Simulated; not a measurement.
# Photoemission and inverse photoemission of 1H-MoTe₂ monolayer stretched by 1 %

1H-MoTe₂ monolayer stretched by 1 %, with a = 3.553 Å in the plane. A PBEsol calculation by the program (a plane-wave cutoff of 420 eV and 12 × 12 × 1 k-points). Each shell's density of states is weighted with its atomic cross section and its angular factor (linearly polarised light, analyser at 0°) and broadened (Gaussian of 0.35 eV, Lorentzian of 0.2 eV growing by 0.03 eV per eV of depth). Atoms further below the surface count less. The inverse spectrum is the broadened density of empty states without matrix elements.

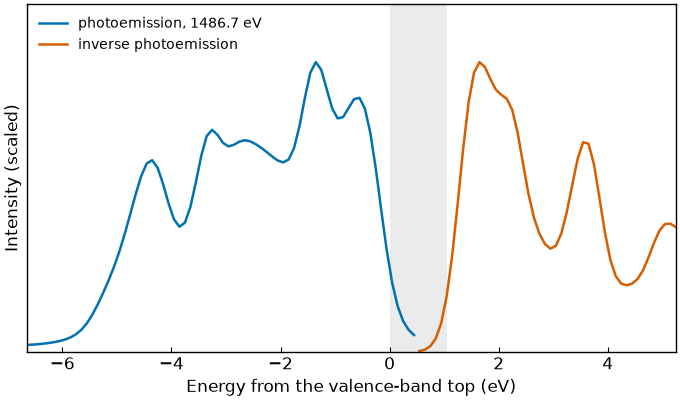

The levels leave a gap of 1.0 eV (shaded). Read at a tenth of each curve's maximum in the plot, the two spectra stand 0.7 eV apart: the photoemission edge reaches 0.3 eV into the gap, where the tails of deeper lines add a background and broadening carries the inverse edge 0.1 eV into the gap. By the density of states the highest filled states are a mix of Mo 4d (54 %) and Te 5p (42 %); the lowest empty ones are mostly Mo 4d (61 %) with Te 5p (32 %). Weighted with their cross sections, the filled states in the plot are a mix of Te 5p (55 %) and Mo 4d (40 %).

PBEsol as a rule gives too small a gap. Spin–orbit coupling is left out; with Te it would split and shift some states.

Cost of the run (SCF, states at listed k-points and DOS, PBEsol, Te2Mo, 3 atoms, k-mesh 12×12×1, cutoff 420 eV): 11 s of wall time on 4 threads of Arm Neoverse V1, shared host.
